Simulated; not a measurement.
# Cl_Br in Na3BrO (Pm-3m), charge −1, part 2 of 2

How does the lattice of Na3BrO (Pm-3m) respond to Cl_Br at charge −1, and which states lie at the filling edge? The model is a cell of 60 host atoms with 1 Br taken out and 1 Cl put in.

Plane-wave PAW DFT, PBEsol; relaxation and single points of a defect supercell at fixed charge in a uniform background.

So far: The structure; Relaxing the atoms, PBEsol.

## (3) Levels and charges at this geometry

Level of this step: plane-wave PAW DFT, PBEsol; single point of a charged defect supercell on the structure relaxed with PBEsol.

The relaxed structure is kept and the sampling changed to a 2×2×2 shifted mesh. This run also reports how far each state near the gap is spread, and the spin density at the nuclei.

The sampling is now a 2×2×2 shifted mesh.

The input, qm1_M1.point/input.yaml:

```yaml
crystal:
  checkpoint: "../qm1_M1.relax.run"
  host: checkpoint
total_charge: -1
basis:
  ecutwfc: 420
  xc_grid: 2
hamiltonian:
  xc: pbesol
kpoints:
  mp_grid: { grid: [2, 2, 2], shift: [0.5, 0.5, 0.5] }
magnetization:
  spin_polarized: true
  initial_magnetization: 1
  spin_locking: { lock_magnetization: hard }
scf:
  occupations: { method: fermi_dirac, width: 0.01 }
  max_iter: 60
output:
  forces: true
  eigenvalues: true
  charged_corrections:
    epsilon: 3.26
    static_epsilon: 9.4
    defect_position: [0.666667, 0.666667, 0.5]
  eigenstates: { localisation: true }
  populations: true
  efg: {}
  band_densities: [{ bands: [v1, v1] }, { bands: [c1, c1] }]
  write_density: true
  write_potential: true
  volumetric_format: npy
  elf: true
checkpoint:
  read: "../qm1_M1.relax.run"
  write: "../qm1_M1.point.run"
  compress: false
  write_wavefunctions: false
  write_every: 100000
```

Run with:

```
dft run input.yaml --threads 4 --pin off --max-ram 7536MiB --backend cpu --events-out ev --progress --plain --runs-dir out
```

Numbers of over 12 decimals in the logs are rounded to 6 here.

The program printed:

```text
[...]
crystal.checkpoint: the structure is that of <dir>, a `relax` run, at its step 4: its result, under pbesol at a charge of -1 e; 60 atoms read, 0 with a starting moment; crystal.structure_sha256 for this input is
[...]
Crystal: 60 atoms, lattice volume = 1124.429 Å³
Basis set: ecut = 420 eV, 22007 PW (Γ), exchange–correlation on 144×180×128 points (8 copies of the dense FFT grid, shifted against one another)
Bands: 301, of which v1, the nominal top of the filled ones, is band 241 counted from 1 (240 counted from 0)
Symmetry: 1 space group operations
[...]
k-points: 4 of 8 (time reversal used)
[...]
Starting moments: Σ|m| = 1 μB on 60 of 60 sites; this step starts from the density that it was given
[...]
SCF iter   9: F=-91070.157910 eV  HF=-91070.157910 eV  |F-HF|=1.46e-11  |Δ(HF+E_count)|=   1.19e-9  Δρ=8.59e-8 (↑8.47e-8 ↓8.59e-8)  dr2=5.12e-10  dr2_m=2.27e-11  M=1.000 μB ∫|m|=1.007 μB  ethr=1.02e-12  ⟨swp⟩=6.4  Hψ=9560  notcnv=0
SCF 1 converged in 9 iterations: F = -91070.157910 eV  dr2 = 5.12e-10
[...]
SCF converged after 9 iterations
Stability checked in part: among states of this total moment the steps that led to this state did not find it unstable. No probe was made; neither looks for a lower state of another moment (fixed_total_moment; see scf.lower_state_search)
Magnetization: 1.0000 μB (241.0000 up, 240.0000 down)
Absolute magnetization: 1.0079 μB (∫|ρ↑−ρ↓|, with the PAW one-centre terms)
[...]
Per-site moments (μB) at R_I (Å): [(0.00261664, 0.936848), (0.00263405, 0.937296), (0.00264678, 0.937652), [... 57 left out ...]
Free energy (F): -91070.157910 eV
[...]
Internal energy: -91070.157910 eV  (E = F + TS)
E sigma→0 (E₀):  -91070.157910 eV
Fermi energy:    6.086143 (↑ 6.437287, ↓ 4.715432) eV
[...]
--- Forces (eV/Å), atoms counted from 1 ---
  atom   1  Na    -0.00160552    -0.00055762    -0.00116823
  atom   2  Na     0.00312303    -0.00151244    -0.00017368
  [... 21 atoms left out ...]
  atom  24  Na     0.00310533    -0.00250473     0.00080642
  [... 7 atoms left out ...]
  atom  32  Na     0.00115375    -0.00082427    -0.00141264
  atom  33  Na     0.00016065     0.00004455    -0.00273942
  [... 1 atom left out ...]
  atom  35  Na    -0.00184535    -0.00106652    -0.00130988
  atom  36  Na     0.00037634    -0.00011343     0.00179025
  [... 10 atoms left out ...]
  atom  47  Na     0.00011278    -0.00187569    -0.00007834
  atom  48  Na    -0.00140639     0.00338923     0.00332046
  [... 2 atoms left out ...]
  atom  51  Na     0.00290636    -0.00094278     0.00075872
  [... 1 atom left out ...]
  atom  53  Na    -0.00384560    -0.00147743    -0.00013404
  [... 3 atoms left out ...]
  atom  57  Cl     0.00363667     0.00150806    -0.00114595
  [... 3 atoms left out ...]
  max |Σ_I F_I| component: 1.62e-4 eV/Å
--- PAW observables at the nuclei: V_zz in 10²¹ V/m², potentials from the cell's mean, atoms counted from 1 ---
  [... 46 lines on atoms farther from the defect left out ...]
  atom  24  Na V_zz =    -4.101701   η = 0.0162   by run symmetry: allowed
            electrostatic potential = -976.471240 V   contact ρ = 5877.118971 e/Å³   contact ρ_s (e/Å³): all electrons +0.208003, valence +0.201916
  [... 14 lines on atoms farther from the defect left out ...]
  atom  32  Na V_zz =    -4.109042   η = 0.0133   by run symmetry: allowed
[...]
atom  33  Na V_zz =    -4.101035   η = 0.0146   by run symmetry: allowed
[...]
atom  35  Na V_zz =    -4.106545   η = 0.0132   by run symmetry: allowed
[...]
atom  36  Na V_zz =    -4.119022   η = 0.0147   by run symmetry: allowed
[...]
atom  47  Na V_zz =    -4.106126   η = 0.0124   by run symmetry: allowed
[...]
atom  48  Na V_zz =    -4.099810   η = 0.0123   by run symmetry: allowed
[...]
atom  51  Na V_zz =    -4.119334   η = 0.0143   by run symmetry: allowed
[...]
atom  53  Na V_zz =    -4.100225   η = 0.0137   by run symmetry: allowed
[...]
atom  57  Cl V_zz =    +0.059861   η = 0.2576   by run symmetry: allowed
[...]
--- Charged-cell corrections in eV (Makov–Payne, q = -1.000 e, ε = 3.260 of the electrons, 9.400 with the ions) ---
[...]
E_corr1          = +0.589695  (monopole, q²α_M/2εL)
  F Makov-Payne    = n/a  (the rows are of the electrons' constant alone; dft place-levels tells what screens the charge)
[...]
--- Band table (eV; the first three rows and the last of 8) ---
[...]
[... further k-points left out ...]
--- Löwdin populations: 60 sites ---
  site symbol       q [e]    m [muB]
     0     Na      8.3557     0.0176
     1     Na      8.3556     0.0177
  [... 21 atoms left out ...]
    23     Na      8.3520     0.0205
  [... 7 atoms left out ...]
    31     Na      8.3509     0.0194
    32     Na      8.3509     0.0195
  [... 1 atom left out ...]
    34     Na      8.3519     0.0206
    35     Na      8.3520     0.0207
  [... 10 atoms left out ...]
    46     Na      8.3509     0.0194
    47     Na      8.3508     0.0195
  [... 2 atoms left out ...]
    50     Na      8.3520     0.0207
  [... 1 atom left out ...]
    52     Na      8.3522     0.0208
  [... 3 atoms left out ...]
    56     Cl      7.6271     0.0092
  [... 3 atoms left out ...]
  spilling = 0.004546 (of n_electrons = 481.000000)
--- Band densities, each state counted as filled ---
  window                                       electrons  max residual (eV)  cut levels
  bands: [v1, v1]                    1.000000 + 1.000000             3.8e-4           0
  bands: [c1, c1]                    1.000000 + 1.000000             3.3e-4           0
```

It took 4.5 min on 4 threads of Arm Neoverse V1, shared host; peak memory 6.2 GiB; 18 min of CPU time.

Under PBEsol at a 2×2×2 shifted mesh the largest force component on this structure is 0.01 eV/Å.

States next to the filling edge at the first k-point, on the run's own zero (eigenstates.tsv). The participation number counts the atoms that a state is spread over, of 60; bands count from 0.

```
spin  band  energy (eV)  occupation  participation  largest share on  share
down   234        3.321        1.00           14.4               O60   0.12
down   235        3.325        1.00           14.8               O14   0.11
down   236        3.328        1.00           16.0               O29   0.10
down   237        3.336        1.00           17.1               O44   0.09
down   238        3.391        1.00           16.1               O14   0.10
down   239        3.394        1.00           16.7               O29   0.08
down   240        6.228        0.00           58.6              Cl57   0.02
down   241        6.776        0.00           58.3              Cl57   0.02
down   242        7.196        0.00           57.5              Cl57   0.02
down   243        7.470        0.00           55.4              Na37   0.02
down   244        7.865        0.00           56.0              Br10   0.02
  up   235        3.314        1.00           14.5               O14   0.12
  up   236        3.317        1.00           16.3               O29   0.09
  up   237        3.325        1.00           17.1               O44   0.09
  up   238        3.380        1.00           16.2               O14   0.10
  up   239        3.385        1.00           16.7               O29   0.08
  up   240        6.161        1.00           58.6              Cl57   0.02
  up   241        6.713        0.00           58.3              Cl57   0.02
  up   242        7.133        0.00           57.5              Cl57   0.02
  up   243        7.400        0.00           55.3              Na37   0.02
  up   244        7.799        0.00           55.9              Br11   0.02
  up   245        7.860        0.00           50.7              Cl57   0.03
```

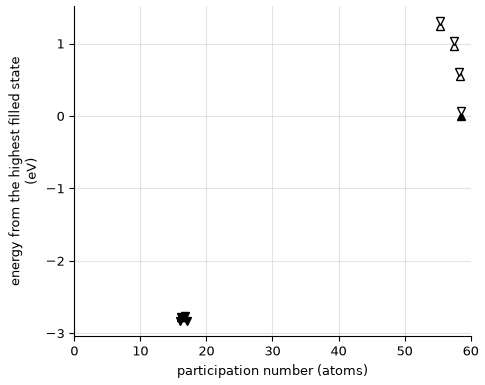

States next to the filling edge at the first k-point: energy against spread. Filled marks are occupied, open marks empty; triangles up and down are the spins.

Valence electrons by atom (Löwdin), nearest atoms first, with the excess over far atoms of the same element, which can also hold differences between inequivalent host sites (the log counts sites from 0):

```
atom  distance from the centre (Å)  electrons  excess
Cl57                          0.02      7.627       -
Na33                          3.18      8.351  -0.006
Na32                          3.18      8.351  -0.006
Na24                          3.18      8.352  -0.004
Na36                          3.18      8.352  -0.004
Na48                          3.18      8.351  -0.006
Na35                          3.18      8.352  -0.004
Na51                          3.19      8.352  -0.004
```

The atoms' spheres hold 0.23 of the 1 μB, none over 0.01 μB.

Isotropic hyperfine couplings from the contact spin densities (Fermi contact term with core polarisation, no dipolar part), the largest:

```
atom  isotope  distance from the centre (Å)  contact spin density (e/Å³)  A (MHz)
Br42     79Br                          4.53                         2.24    372.8
Br55     79Br                          4.53                         2.16    359.9
Br25     79Br                          4.54                         2.16    359.2
Br56     79Br                          4.54                         2.15    358.8
Br26     79Br                          4.54                         2.15    358.7
Br40     79Br                          6.41                         2.13    355.0
Br41     79Br                          6.42                         2.13    354.3
Br12     79Br                          7.86                         2.12    352.4
Br11     79Br                          6.42                         2.10    349.3
Br10     79Br                          6.42                         2.10    349.0
```

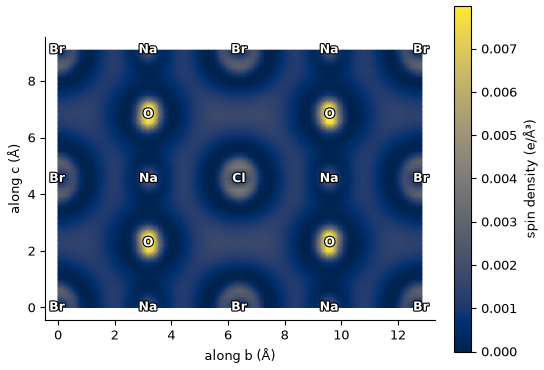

Spin density in the bc plane at fractional x = 0.667, through the centre, with atoms of Na and Br and O and Cl within 0.45 Å of it.

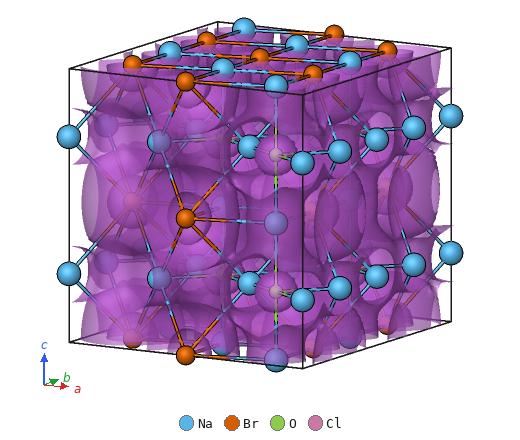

Surface of spin density = 9.9e-4 e/Å³, which holds about 70 % of the integral of its size.

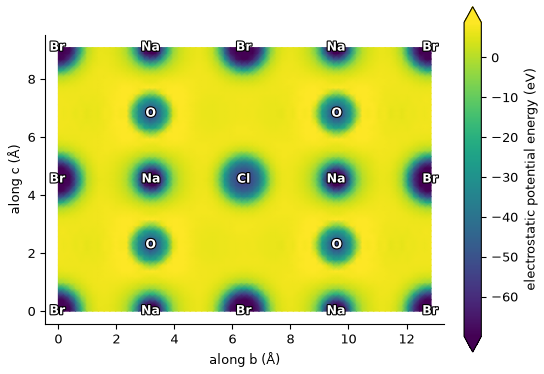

Electrostatic potential energy in the bc plane at fractional x = 0.667, through the centre, with atoms of Na and Br and O and Cl within 0.45 Å of it. With pseudopotentials it is smooth inside the atoms' cores, unlike the true potential.

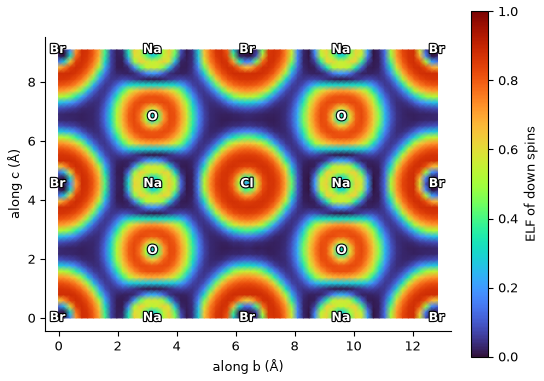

ELF of down spins in the bc plane at fractional x = 0.667, through the centre, with atoms of Na and Br and O and Cl within 0.45 Å of it. It is the smooth field of the valence electrons, not physical close to the nuclei.

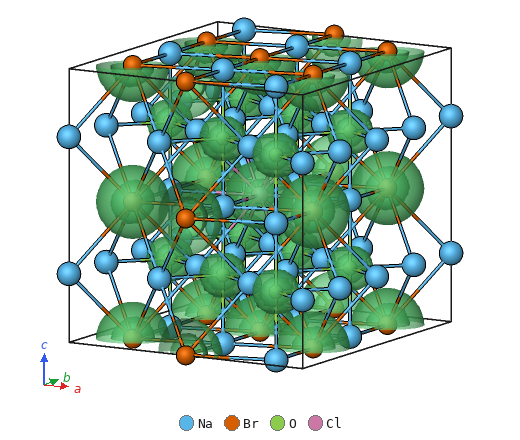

Surface of ELF of down spins = 0.8.

From the caveats of place-levels on the PBEsol run of this state at a 2×2×2 shifted mesh, each cut to its opening words:

- charge −1 (1 μB): it parts from the run at its places by a charge that spreads by about 4.3 Å along one vector (1.6 Å or more is wide), by its potential at epsilon 3.26, taken [...]
- charge −1 (1 μB): a band-filling correction moves a carrier to the host's band edge, which changes its energy by -0.778 eV
- charge −1 (1 μB): its alignment with the host at atomic sites is doubtful: the mean over the far sites moves by -0.0659 eV from their farther parts to their nearer, more than [...]
- charge −1 (1 μB): its moments are held at its close (magnetization.spin_locking), by a field of 0.075 eV a Bohr magneton, and its energy and levels are of the state that this [...]

## (4) Outcome

```json
{
  "charge": "−1",
  "total moment": "1.00 μB, locked in the input",
  "energy gained in the first finished relaxation of this state as set up": "0.25 eV, from the randomly displaced start",
  "largest displacement from the ideal sites": "0.04 Å",
  "neighbours of Cl57": "Na 3.18, Na 3.18, Na 3.18, Na 3.18, Na 3.18, Na 3.18, Na 3.19, Na 3.19, Na 3.19, Na 3.19, Na 3.20, Na 3.20 Å",
  "move of Cl57 off its site": "0.01 Å",
  "states at the filling edge": "highest filled above lowest empty"
}
```

At charge −1 the cell relaxes by 0.25 eV from its start (a figure that depends in part on that start) in its first finished relaxation; after the last one (PBEsol) atoms stand up to 0.04 Å from the ideal sites. place-levels (PBEsol) holds charge −1 at 1 μB, and puts (0/−1) at 1.98 eV (with band filling) above the valence top, with a gap of 1.94 eV. The energy fell by 0.249 eV from the randomly displaced start; against the sites as typed, Na48 ends farthest off, by 0.04 Å, once the mean shift is taken out. Against a neutral run at the same places, place-levels reads the difference in charge as wide (4.31 Å where it is widest against the cell, wide from 1.57 Å); the carrier so read can be that of either run. Under PBEsol at a 2×2×2 shifted mesh, the highest filled level lies above the lowest empty one, over k-points or spin channels, under a smearing of 0.01 eV. Under PBEsol at a 2×2×2 shifted mesh, the place-levels run that reads this state adds a band-filling term of -0.78 eV, which it does where it finds carriers beyond a band edge of the host. Under PBEsol the spin or a carrier reads as spread out; as far as it is, those hyperfine couplings shrink as the cell grows and aren't those of a centre alone. Keep in mind: PBEsol makes the gap too small and tends to spread out bound carriers.

[Logs are printed without paths, hosts, clocks, repeated set-up lines and the standing remarks that a program may print on its own settings, such as how far it seeks lower states.]

[Hosts, paths, dates, database ids (printed as entryN), source tags and the programs' standing remarks are cut or masked in the printed files.]

[A defect's name tells the site on which it was built; relaxed atoms can leave that site.]

[For some hosts the program warned that the k-mesh of the response run may be too coarse for force constants and the static dielectric constant; such warnings are not shown here.]
